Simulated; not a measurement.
## The substitutional impurity Pb_Mg in MgO (Fm-3m) at charge +1

Wanted: the geometry of Pb_Mg at charge +1 in MgO (Fm-3m), and the states that it brings. We take a cell of 54 host atoms with 1 Mg taken out and 1 Pb put in.

Calculated with an electronic-structure code; plane-wave PAW DFT, r2SCAN; relaxation and single points of a defect supercell at fixed charge in a uniform background.

### Step 1. Set-up

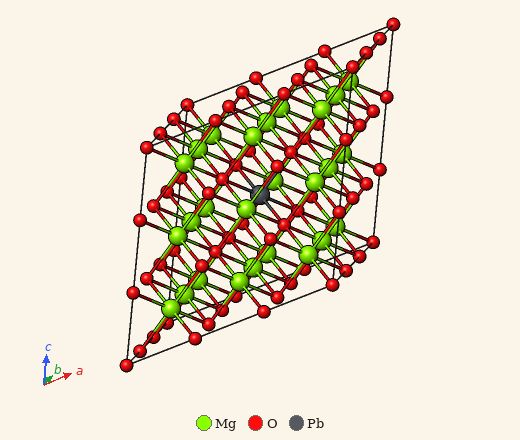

The starting structure, seen slightly off an axis (magnesium green, oxygen red, lead dark grey). Bonds to atoms that aren't drawn are left out. Some periodic images of atoms are drawn too.

The cell holds 54 atoms: 26 Mg, 27 O and 1 Pb. Cell: a = 8.925 Å, b = 8.925 Å, c = 8.925 Å, α = 60.0°, β = 60.0°, γ = 60.0°. It derives from MgO (space group Fm-3m). Nearest the centre at fractional (0.667, 0.667, 0.333): Pb51 at 0.00 Å, O28 at 2.10 Å, O44 at 2.10 Å, O32 at 2.10 Å, O34 at 2.10 Å, O46 at 2.10 Å, O50 at 2.10 Å, Mg9 at 2.98 Å. The cell carries charge +1.

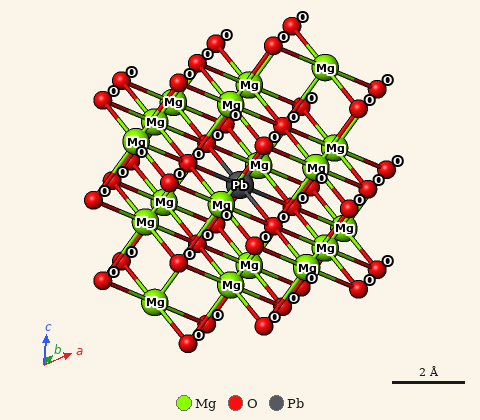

The atoms within 5 Å of the centre.

Known beforehand: the electronic dielectric constant, 3.24, and the static one, 10.37, from a response run on this crystal (DFPT, PBEsol) at that run's own cell.

The cell's shortest repeat is 8.9 Å.

The total moment is held at 1 μB.

### Step 2. Relaxing the atoms, r2SCAN

Random displacements of about 0.05 Å break the site symmetry at the start, so that the relaxation can reach a distorted minimum if there is one. Forces are taken at one point at (¼, ¼, ¼). The cell holds 1 electron fewer than the neutral one, with a uniform background that keeps it neutral on the whole. The electron count is odd, so at least one spin is unpaired; this run locks the moment at 1 μB.

Contents of qp1_M1.relax/input.yaml:

```yaml
crystal:
  lattice:
    - [0.0, 6.31124291, 6.31124291]
    - [6.31124291, 0.0, 6.31124291]
    - [6.31124291, 6.31124291, 0.0]
  atoms:
    - { symbol: Mg, position: [0.0, 0.0, 0.0] }
    - { symbol: O, position: [0.16666667, 0.16666667, 0.16666667] }
    - { symbol: Mg, position: [0.0, 0.0, 0.33333333] }
    - { symbol: O, position: [0.16666667, 0.16666667, 0.5] }
    - { symbol: Mg, position: [0.0, 0.0, 0.66666667] }
    - { symbol: O, position: [0.16666667, 0.16666667, 0.83333333] }
    - { symbol: Mg, position: [0.0, 0.33333333, 0.0] }
    - { symbol: O, position: [0.16666667, 0.5, 0.16666667] }
    - { symbol: Mg, position: [0.0, 0.33333333, 0.33333333] }
    - { symbol: O, position: [0.16666667, 0.5, 0.5] }
    - { symbol: Mg, position: [0.0, 0.33333333, 0.66666667] }
    - { symbol: O, position: [0.16666667, 0.5, 0.83333333] }
    - { symbol: Mg, position: [0.0, 0.66666667, 0.0] }
    - { symbol: O, position: [0.16666667, 0.83333333, 0.16666667] }
    - { symbol: Mg, position: [0.0, 0.66666667, 0.33333333] }
    - { symbol: O, position: [0.16666667, 0.83333333, 0.5] }
    - { symbol: Mg, position: [0.0, 0.66666667, 0.66666667] }
    - { symbol: O, position: [0.16666667, 0.83333333, 0.83333333] }
    - { symbol: Mg, position: [0.33333333, 0.0, 0.0] }
    - { symbol: O, position: [0.5, 0.16666667, 0.16666667] }
    - { symbol: Mg, position: [0.33333333, 0.0, 0.33333333] }
    - { symbol: O, position: [0.5, 0.16666667, 0.5] }
    - { symbol: Mg, position: [0.33333333, 0.0, 0.66666667] }
    - { symbol: O, position: [0.5, 0.16666667, 0.83333333] }
    - { symbol: Mg, position: [0.33333333, 0.33333333, 0.0] }
    - { symbol: O, position: [0.5, 0.5, 0.16666667] }
    - { symbol: Mg, position: [0.33333333, 0.33333333, 0.33333333] }
    - { symbol: O, position: [0.5, 0.5, 0.5] }
    - { symbol: Mg, position: [0.33333333, 0.33333333, 0.66666667] }
    - { symbol: O, position: [0.5, 0.5, 0.83333333] }
    - { symbol: Mg, position: [0.33333333, 0.66666667, 0.0] }
    - { symbol: O, position: [0.5, 0.83333333, 0.16666667] }
    - { symbol: Mg, position: [0.33333333, 0.66666667, 0.33333333] }
    - { symbol: O, position: [0.5, 0.83333333, 0.5] }
    - { symbol: Mg, position: [0.33333333, 0.66666667, 0.66666667] }
    - { symbol: O, position: [0.5, 0.83333333, 0.83333333] }
    - { symbol: Mg, position: [0.66666667, 0.0, 0.0] }
    - { symbol: O, position: [0.83333333, 0.16666667, 0.16666667] }
    - { symbol: Mg, position: [0.66666667, 0.0, 0.33333333] }
    - { symbol: O, position: [0.83333333, 0.16666667, 0.5] }
    - { symbol: Mg, position: [0.66666667, 0.0, 0.66666667] }
    - { symbol: O, position: [0.83333333, 0.16666667, 0.83333333] }
    - { symbol: Mg, position: [0.66666667, 0.33333333, 0.0] }
    - { symbol: O, position: [0.83333333, 0.5, 0.16666667] }
    - { symbol: Mg, position: [0.66666667, 0.33333333, 0.33333333] }
    - { symbol: O, position: [0.83333333, 0.5, 0.5] }
    - { symbol: Mg, position: [0.66666667, 0.33333333, 0.66666667] }
    - { symbol: O, position: [0.83333333, 0.5, 0.83333333] }
    - { symbol: Mg, position: [0.66666667, 0.66666667, 0.0] }
    - { symbol: O, position: [0.83333333, 0.83333333, 0.16666667] }
    - { symbol: Pb, position: [0.66666667, 0.66666667, 0.33333333] }
    - { symbol: O, position: [0.83333333, 0.83333333, 0.5] }
    - { symbol: Mg, position: [0.66666667, 0.66666667, 0.66666667] }
    - { symbol: O, position: [0.83333333, 0.83333333, 0.83333333] }
  host:
    repeats: [3, 3, 3]
    atoms:
      - { symbol: Mg, position: [0.0, 0.0, 0.0] }
      - { symbol: O, position: [0.5, 0.5, 0.5] }
total_charge: 1
basis:
  ecutwfc: 500
  xc_grid: 2
hamiltonian:
  xc: r2scan
  pseudopotentials: { kind: paw, paw: { folder: soft_1 } }
kpoints:
  mp_grid: { grid: [1, 1, 1], shift: [0.25, 0.25, 0.25] }
magnetization:
  spin_polarized: true
  initial_magnetization: 1
  spin_locking: { lock_magnetization: hard }
scf:
  occupations: { method: fixed }
  max_iter: 60
output:
  forces: true
  charged_corrections:
    epsilon: 3.24
    static_epsilon: 10.37
    defect_position: [0.666667, 0.666667, 0.333333]
relax:
  f_tol: 0.02
  max_steps: 80
  random_displacement: { amplitude: 0.05, seed: 6515 }
checkpoint:
  write: "../qp1_M1.relax.run"
  compress: false
  write_wavefunctions: true
  write_every: 100000
```

Launch:

```
$ dft run input.yaml --threads 4 --pin off --max-ram 7536MiB --backend cpu --events-out ev --progress --plain --runs-dir out
```

Numbers of over 12 decimals in the logs are rounded to 6 here.

The program printed:

```text
[... repeated set-up lines and file paths are left out, and long positions are rounded to six places ...]
Warning: This run holds its total moment fixed (magnetization.spin_locking.lock_magnetization: hard) and mixes its density by anderson or broyden (scf.mixing.algorithm, typed or taken by auto). [...]
Engine: dft, aarch64-unknown-linux-gnu
Pseudopotentials: kind: paw
Pseudopotential: Mg, paw, valence charge 10, recommended cutoff 500 eV (meta_gga), soft_1/Mg.paw
Pseudopotential: O, paw, valence charge 6, recommended cutoff 500 eV (meta_gga), soft_1/O.paw
Pseudopotential: Pb, paw, valence charge 14, recommended cutoff 500 eV (meta_gga), soft_1/Pb.paw
Functional definition: r2SCAN
  parameter k0 = 0.174
  parameter k1 = 0.065
  parameter a1 = 4.9479
  exchange = r2scan_x(k0 = k0, k1 = k1, a1 = a1)
  correlation = r2scan_c
Crystal: 54 atoms, lattice volume = 502.776 Å³
Basis set: ecut = 500 eV, 12675 PW (Γ), exchange–correlation on 144×144×144 points (8 copies of the dense FFT grid, shifted against one another)
Bands: 272, of which v1, the nominal top of the filled ones, is band 218 counted from 1 (217 counted from 0)
Symmetry: 1 space group operations
k-points: 1
Non-local potential: Mg, projectors of the file, l = 0: 3, l = 1: 2, l = 2: 1
Non-local potential: O, projectors of the file, l = 0: 2, l = 1: 2, l = 2: 1
Non-local potential: Pb, projectors of the file, l = 0: 2, l = 1: 2, l = 2: 2, l = 3: 1
PAW form: soft (Blöchl's): semilocal exchange-correlation on the pseudo side does not see the compensation charge
PAW frozen core: Mg, regenerated for the run's functional (the file was generated under x = pbe(κ = 0.804, μ = 0.219515), c = pbe(β = 0.066725))
PAW frozen core: O, regenerated for the run's functional (the file was generated under x = pbe(κ = 0.804, μ = 0.219515), c = pbe(β = 0.066725))
PAW frozen core: Pb, regenerated for the run's functional (the file was generated under x = pbe(κ = 0.804, μ = 0.219515), c = pbe(β = 0.066725))
PAW one-centre angular grid: Mg, 302 points (default); XC on 224 Gauss nodes
PAW one-centre angular grid: O, 302 points (default); XC on 160 Gauss nodes
PAW one-centre angular grid: Pb, 590 points (default); XC on 160 Gauss nodes
Initial density: superposition of atomic densities (chi_scale 0.1, normalization cell, long waves kept (reshape's long-wave potential 0.25 eV rms))
Starting moments: Σ|m| = 1 μB on 54 of 54 sites
Initial wavefunctions: pseudopotential atomic-orbital guess
Functional: x = r2scan, c = r2scan; τ floored in thin density (d = 2e-4 eV/Å³)
SCF iter   1: F=—  HF=-77443.402902 eV  |F-HF|=—  |Δ(HF+E_count)|=         —  Δρ=4.56e-2 (↑4.12e-2 ↓4.56e-2)  dr2=2.91e1  dr2_τ=5.29e-1  dr2_m=4.01e-2  M=1.000 μB ∫|m|=1.034 μB  β_m=1.20  ethr=3.10e-3  ⟨swp⟩=5.0  Hψ=1664  notcnv=0  defer=104
preconditioner: auto → Resta (q_TF=auto, 2.663 Å⁻¹)  ε∞=3.1  [insulator: Δε(μ)=1.704 eV  Ē_g=17.364 eV  n_scr=168 (ndim 8)  ℏωp=25.0 eV  f_vac=0.000  ε∞_Penn≈3.1]
spin=Collinear: Resta preconditioning applied to the charge; magnetization (m = ρ↑ − ρ↓) channel mixes plain (no charge-response kernel on spin).
SCF iter   2: F=—  HF=-77446.749050 eV  |F-HF|=—  |Δ(HF+E_count)|=    3.35e0  Δρ=3.03e-2 (↑3.03e-2 ↓2.99e-2)  dr2=1.32e1  dr2_τ=8.91e-2  dr2_m=1.83e-2  M=1.000 μB ∫|m|=1.139 μB  β_m=1.20  ethr=3.10e-3  ⟨swp⟩=3.5  Hψ=1025  notcnv=0  defer=105  κ⁻¹=1.0e0(r=1)
SCF iter   3: F=—  HF=-77449.640871 eV  |F-HF|=—  |Δ(HF+E_count)|=    2.89e0  Δρ=1.14e-2 (↑1.05e-2 ↓1.14e-2)  dr2=1.59e0  dr2_τ=2.75e-2  dr2_m=1.47e-2  M=1.000 μB ∫|m|=1.292 μB  β_m=1.20  ethr=3.03e-3  ⟨swp⟩=3.5  Hψ=924  notcnv=0  defer=103  κ⁻¹=7.7e-2(r=2)
SCF iter   4: F=—  HF=-77450.776911 eV  |F-HF|=—  |Δ(HF+E_count)|=    1.14e0  Δρ=4.96e-3 (↑4.96e-3 ↓4.90e-3)  dr2=2.45e-1  dr2_τ=5.27e-3  dr2_m=1.86e-3  M=1.000 μB ∫|m|=1.238 μB  β_m=1.20  ethr=3.66e-4  ⟨swp⟩=4.5  Hψ=1088  notcnv=0  defer=105  κ⁻¹=1.1e-2(r=3)
SCF iter   5: F=—  HF=-77450.923377 eV  |F-HF|=—  |Δ(HF+E_count)|=   1.46e-1  Δρ=2.45e-3 (↑2.45e-3 ↓2.14e-3)  dr2=5.51e-2  dr2_τ=9.08e-4  dr2_m=1.18e-3  M=1.000 μB ∫|m|=1.210 μB  β_m=1.20  ethr=5.63e-5  ⟨swp⟩=3.0  Hψ=651  notcnv=0  defer=105  κ⁻¹=3.2e-3(r=4)
SCF iter   6: F=—  HF=-77450.952041 eV  |F-HF|=—  |Δ(HF+E_count)|=   2.87e-2  Δρ=8.79e-4 (↑7.02e-4 ↓8.79e-4)  dr2=6.73e-3  dr2_τ=1.08e-4  dr2_m=1.57e-4  M=1.000 μB ∫|m|=1.214 μB  β_m=1.20  ethr=1.27e-5  ⟨swp⟩=3.0  Hψ=885  notcnv=0  defer=105  κ⁻¹=6.9e-4(r=5)
SCF iter   7: F=—  HF=-77450.957893 eV  |F-HF|=—  |Δ(HF+E_count)|=   5.85e-3  Δρ=4.39e-4 (↑4.39e-4 ↓4.11e-4)  dr2=1.53e-3  dr2_τ=3.77e-5  dr2_m=1.06e-5  M=1.000 μB ∫|m|=1.219 μB  β_m=1.20  ethr=1.55e-6  ⟨swp⟩=3.0  Hψ=747  notcnv=0  defer=105  κ⁻¹=1.1e-4(r=6)
SCF iter   8: F=—  HF=-77450.960233 eV  |F-HF|=—  |Δ(HF+E_count)|=   2.34e-3  Δρ=1.70e-4 (↑1.70e-4 ↓1.66e-4)  dr2=2.04e-4  dr2_τ=7.92e-6  dr2_m=3.58e-6  M=1.000 μB ∫|m|=1.219 μB  β_m=1.20  ethr=3.53e-7  ⟨swp⟩=2.5  Hψ=856  notcnv=0  defer=105  κ⁻¹=9.8e-6(r=7)
SCF iter   9: F=—  HF=-77450.960572 eV  |F-HF|=—  |Δ(HF+E_count)|=   3.40e-4  Δρ=6.35e-5 (↑6.35e-5 ↓6.02e-5)  dr2=3.33e-5  dr2_τ=1.10e-6  dr2_m=1.03e-6  M=1.000 μB ∫|m|=1.218 μB  β_m=1.20  ethr=4.70e-8  ⟨swp⟩=2.5  Hψ=878  notcnv=0  defer=105  κ⁻¹=2.6e-6(r=8)
SCF iter  10: F=—  HF=-77450.960627 eV  |F-HF|=—  |Δ(HF+E_count)|=   5.51e-5  Δρ=3.26e-5 (↑3.26e-5 ↓3.25e-5)  dr2=1.02e-5  dr2_τ=2.55e-7  dr2_m=1.09e-7  M=1.000 μB ∫|m|=1.218 μB  β_m=1.20  ethr=2.30e-9  ⟨swp⟩=4.0  Hψ=1617  notcnv=0  κ⁻¹=7.5e-7(r=8)
SCF iter  11: F=-77450.960642 eV  HF=-77450.960641 eV  |F-HF|=7.32e-7  |Δ(HF+E_count)|=   1.39e-5  Δρ=1.46e-5 (↑1.30e-5 ↓1.46e-5)  dr2=1.57e-6  dr2_τ=3.64e-8  dr2_m=4.64e-8  M=1.000 μB ∫|m|=1.218 μB  ethr=2.30e-9  ⟨swp⟩=4.5  Hψ=1280  notcnv=0
SCF 1 converged in 11 iterations: F = -77450.960642 eV  dr2 = 1.57e-6
  greatest PAW one-centre occupation: 1.000 electrons in one spin orbital (limit 2), on the Mg atom at site 0 (counted from 0), in its partial waves of l = 0
relax step   1: F+E_penalty+E_count = -77450.96064181 eV  Δ(F+E_penalty+E_count) = +0.000e0 eV  max|allowed force component| = 3.391e0 eV/Å  Δτ_max = 0.0000 Å  (11 SCF iters, dr2 threshold 1.00e-5 eV, accepted)
[... the SCF cycles and remarks between the steps are left out from here to the last step ...]
relax step   2: F+E_penalty+E_count = -77452.89473185 eV  Δ(F+E_penalty+E_count) = -1.934e0 eV  max|allowed force component| = 6.773e-1 eV/Å  Δτ_max = 0.1273 Å  (8 SCF iters, dr2 threshold 1.00e-4 eV, accepted)
[...]
SCF iter   2: F=—  HF=-77453.310912 eV  |F-HF|=—  |Δ(HF+E_count)|=   7.89e-4  Δρ=2.21e-4 (↑2.20e-4 ↓2.21e-4)  dr2=6.59e-4  dr2_τ=1.36e-5  dr2_m=2.81e-7  M=1.000 μB ∫|m|=1.256 μB  β_m=1.20  ethr=2.61e-7  ⟨swp⟩=2.0  Hψ=814  notcnv=0  defer=104  κ⁻¹=1.0e0(r=1)
SCF iter   3: F=—  HF=-77453.310923 eV  |F-HF|=—  |Δ(HF+E_count)|=   1.05e-5  Δρ=1.33e-4 (↑1.32e-4 ↓1.33e-4)  dr2=2.40e-4  dr2_τ=5.12e-6  dr2_m=1.52e-7  M=1.000 μB ∫|m|=1.256 μB  β_m=1.20  ethr=1.52e-7  ⟨swp⟩=1.5  Hψ=522  notcnv=0  defer=103  κ⁻¹=1.8e-2(r=2)
SCF iter   4: F=—  HF=-77453.310998 eV  |F-HF|=—  |Δ(HF+E_count)|=   7.49e-5  Δρ=3.11e-5 (↑2.83e-5 ↓3.11e-5)  dr2=9.50e-6  dr2_τ=1.80e-7  dr2_m=8.64e-8  M=1.000 μB ∫|m|=1.256 μB  β_m=1.20  ethr=5.51e-8  ⟨swp⟩=2.0  Hψ=865  notcnv=0  defer=101  κ⁻¹=4.9e-4(r=3)
SCF iter   5: F=—  HF=-77453.311576 eV  |F-HF|=—  |Δ(HF+E_count)|=   5.78e-4  Δρ=1.82e-5 (↑1.82e-5 ↓1.67e-5)  dr2=2.90e-6  dr2_τ=6.51e-8  dr2_m=2.26e-8  M=1.000 μB ∫|m|=1.256 μB  β_m=1.20  ethr=2.18e-9  ⟨swp⟩=2.0  Hψ=632  notcnv=0  defer=101  κ⁻¹=2.7e-4(r=4)
SCF iter   6: F=—  HF=-77453.311577 eV  |F-HF|=—  |Δ(HF+E_count)|=   1.37e-6  Δρ=9.09e-6 (↑8.30e-6 ↓9.09e-6)  dr2=7.25e-7  dr2_τ=1.76e-8  dr2_m=4.65e-9  M=1.000 μB ∫|m|=1.256 μB  β_m=1.20  ethr=6.67e-10  ⟨swp⟩=2.0  Hψ=614  notcnv=0  defer=101  κ⁻¹=4.5e-5(r=5)
SCF iter   7: F=—  HF=-77453.311577 eV  |F-HF|=—  |Δ(HF+E_count)|=   4.16e-7  Δρ=2.33e-6 (↑2.33e-6 ↓2.13e-6)  dr2=5.64e-8  dr2_τ=1.92e-9  dr2_m=1.96e-9  M=1.000 μB ∫|m|=1.256 μB  β_m=1.20  ethr=2.30e-11  ⟨swp⟩=3.0  Hψ=1707  notcnv=0  κ⁻¹=1.0e-5(r=6)
SCF iter   8: F=-77453.311578 eV  HF=-77453.311577 eV  |F-HF|=1.62e-8  |Δ(HF+E_count)|=   5.85e-8  Δρ=1.17e-6 (↑1.17e-6 ↓1.15e-6)  dr2=1.20e-8  dr2_τ=3.79e-10  dr2_m=9.66e-11  M=1.000 μB ∫|m|=1.256 μB  ethr=1.30e-11  ⟨swp⟩=3.0  Hψ=1208  notcnv=0
SCF 5 converged in 8 iterations: F = -77453.311578 eV  dr2 = 1.20e-8
relax step   5: F+E_penalty+E_count = -77453.31157750 eV  Δ(F+E_penalty+E_count) = -8.036e-4 eV  max|allowed force component| = 9.990e-3 eV/Å  Δτ_max = 0.0041 Å  (8 SCF iters, accepted)
NSCF: frozen V_eff on 1 k-points
the band table was solved once a step of the walk had ended and its energy, with any forces and stress, was formed, with the checks that follow a solve (2256 applications of the Hamiltonian). They found nothing against the state; [...]
iter 1 solved again at ethr=2.79e-12 eV; its pass at ethr=3.10e-3 eV (dr2=1.21e-8 eV) is discarded
SCF iter   1: F=—  HF=-77453.311577 eV  |F-HF|=—  |Δ(HF+E_count)|=         —  Δρ=1.17e-6 (↑1.17e-6 ↓1.15e-6)  dr2=1.20e-8  dr2_τ=3.79e-10  dr2_m=9.70e-11  M=1.000 μB ∫|m|=1.256 μB  β_m=1.20  ethr=2.79e-12  ⟨swp⟩=3.0  Hψ=1800  notcnv=0
SCF iter   2: F=-77453.311578 eV  HF=-77453.311577 eV  |F-HF|=9.46e-9  |Δ(HF+E_count)|=   8.40e-9  Δρ=8.48e-7 (↑8.37e-7 ↓8.48e-7)  dr2=6.45e-9  dr2_τ=1.93e-10  dr2_m=4.19e-12  M=1.000 μB ∫|m|=1.256 μB  ethr=2.76e-12  ⟨swp⟩=2.5  Hψ=988  notcnv=0
SCF 6 converged in 2 iterations: F = -77453.311578 eV  dr2 = 6.45e-9
NSCF: frozen V_eff on 1 k-points
the band table was solved once a step of the walk had ended and its energy, with any forces and stress, was formed, with the checks that follow a solve (1608 applications of the Hamiltonian). They found nothing against the state; [...]
SCF converged after 2 iterations
Stability not checked: this state was not tested for a lower state beside it, because the mixer in use, unlike msr1, does not test its closes by its own steps (another_mixer; see scf.mixing.algorithm and scf.lower_state_search)
Magnetization: 1.0000 μB (218.0000 up, 217.0000 down)
Absolute magnetization: 1.1613 μB (∫|ρ↑−ρ↓|, with the PAW one-centre terms)
Spin contamination: 0.0024 ħ² per cell (⟨S²⟩ above its minimum at these occupations)
Per-site moments (μB) at R_I (Å): [(0.00288605, 0.828362), (0.000224367, 0.850955), (-4.019701420544362e-6, 0.866410), [... 51 left out ...]
Free energy (F): -77453.311578 eV
Harris-Foulkes:  -77453.311577 eV  (|F-HF|=9.46e-9)
Internal energy: -77453.311578 eV  (E = F + TS)
E sigma→0 (E₀):  -77453.311578 eV
Fermi energy:    10.529050 (↑ 10.529050, ↓ 8.143367) eV
--- Per-component energies (eV) ---
  E_band       = -7966.913723
  E_kinetic    = 6830.292300
  E_local      = -44742.474457  (includes V_loc(G=0)·N_el)
  E_nonlocal   = 6775.947573
  E_hartree    = 14936.159992
  E_xc         = -2826.145946
  E_vxc        = -3942.957085  (∫ρ·V_xc dr)
  E_paw        = -22791.107151  (= ΣΔE_a)
  E_vpaw       = -3012.285195  (= ΣTr[D̂ρ^β])
  E_aug_tail   = 0.007261  (compensation charges beyond the density's cutoff)
  E_vtau       = 252.235603  (kinetic-family band-sum trace: ∫τ·v_τ [+ j·A + Jᵃ·Aᵃ] dr)
  E_ewald      = -35635.412632
  E_core_change = -0.578518  (= ΣΔE_core)
  E_smearing   = -0.000000  (= −TS)
  E_closure    = 0.000000  (closes the sum)
  E_deformation_potential = 18.836840  (in the stress; not in F)
  Σ components = -77453.311578   (vs F -77453.311578, Δ=0.00e0)
--- Forces (eV/Å), atoms counted from 1 ---
  atom   1  Mg     0.00032178    -0.00053456     0.00251620
  atom   2  O      0.00140655     0.00658089     0.00267160
  [... 25 atoms left out ...]
  atom  28  O      0.00287438     0.00064451     0.00839272
  [... 3 atoms left out ...]
  atom  32  O     -0.00168019     0.00734765    -0.00053855
  [... 1 atom left out ...]
  atom  34  O     -0.00716423    -0.00092295     0.00338650
  atom  35  Mg    -0.00001666    -0.00045391    -0.00224947
  [... 8 atoms left out ...]
  atom  44  O      0.00565545     0.00029147    -0.00420742
  [... 1 atom left out ...]
  atom  46  O     -0.00006531    -0.00873053    -0.00394018
  atom  47  Mg     0.00306827    -0.00041682     0.00194354
  [... 2 atoms left out ...]
  atom  50  O     -0.00485218     0.00036172    -0.00881248
  atom  51  Pb    -0.00226997    -0.00198198    -0.00209510
  [... 1 atom left out ...]
  atom  53  Mg     0.00090049     0.00444618    -0.00098450
  [... 1 atom left out ...]
  max |Σ_I F_I| component: 2.03e-2 eV/Å
--- Charged-cell corrections in eV (Makov–Payne, q = +1.000 e, ε = 10.370) ---
  F (periodic)     = -77453.311578  (uncorrected; the corrections below are reported, never added to it)
  E_corr1          = +0.252188  (monopole, q²α_M/2εL)
  F Makov-Payne    = -77453.059389  (F + E_corr1; no measured alignment; for a localised charge, not one spread in a band: unchecked)
  no potential alignment in this run, which stands beside a crystal: run the host's input off dft write-host-input, and read the two finished runs by dft place-levels (neither reads a slab, a wire or a sheet, whose cell leaves a vacuum)
--- Band table (eV) ---
  k-point 0 ↑: bands = ["-66.7517", "-66.7503", "-66.7495", "-66.7486", [... 264 left out ...] "21.7182", "21.8520", "21.8581", "21.9108"]
  k-point 0 ↓: bands = ["-66.7520", "-66.7506", "-66.7498", "-66.7489", [... 264 left out ...] "21.7348", "21.8801", "21.8896", "21.9430"]
--- Relaxed structure (5 steps of the walk, 4 accepted, 0 SCFs on fresh bases) ---
  F+E_penalty+E_count = -77453.31157750 eV   max|allowed force component| = 9.990e-3 eV/Å
  atoms:
    - { symbol: Mg, position: [0.002931, 0.001510, -0.002031] }
    - { symbol: O, position: [0.166598, 0.165346, 0.167047] }
    [... 25 atoms left out ...]
    - { symbol: O, position: [0.489602, 0.488193, 0.510554] }
    [... 3 atoms left out ...]
    - { symbol: O, position: [0.489549, 0.841817, 0.157118] }
    [... 1 atom left out ...]
    - { symbol: O, position: [0.490206, 0.842432, 0.511310] }
    - { symbol: Mg, position: [0.326351, 0.665354, 0.674490] }
    [... 8 atoms left out ...]
    - { symbol: O, position: [0.843111, 0.488331, 0.157049] }
    [... 1 atom left out ...]
    - { symbol: O, position: [0.843802, 0.488967, 0.511221] }
    - { symbol: Mg, position: [0.666643, 0.325001, 0.674461] }
    [... 2 atoms left out ...]
    - { symbol: O, position: [0.843702, 0.842555, 0.157803] }
    - { symbol: Pb, position: [0.666655, 0.665366, 0.334198] }
    [... 1 atom left out ...]
    - { symbol: Mg, position: [0.666743, 0.665498, 0.674427] }
    [... 1 atom left out ...]
```

Elapsed: 2.2 min, on 4 threads of Arm Neoverse V2, shared host; peak memory 2.4 GiB.

(Part 1 of 2 ends here.)

[Logs are printed without paths, hosts, clocks, repeated set-up lines and the standing remarks that a program may print on its own settings, such as how far it seeks lower states.]

[Hosts, paths, dates, database ids (printed as entryN), source tags and the programs' standing remarks are cut or masked in the printed files.]

[A defect's name tells the site on which it was built; relaxed atoms can leave that site.]

[For some hosts the program warned that the k-mesh of the response run may be too coarse for force constants and the static dielectric constant; such warnings are not shown here.]
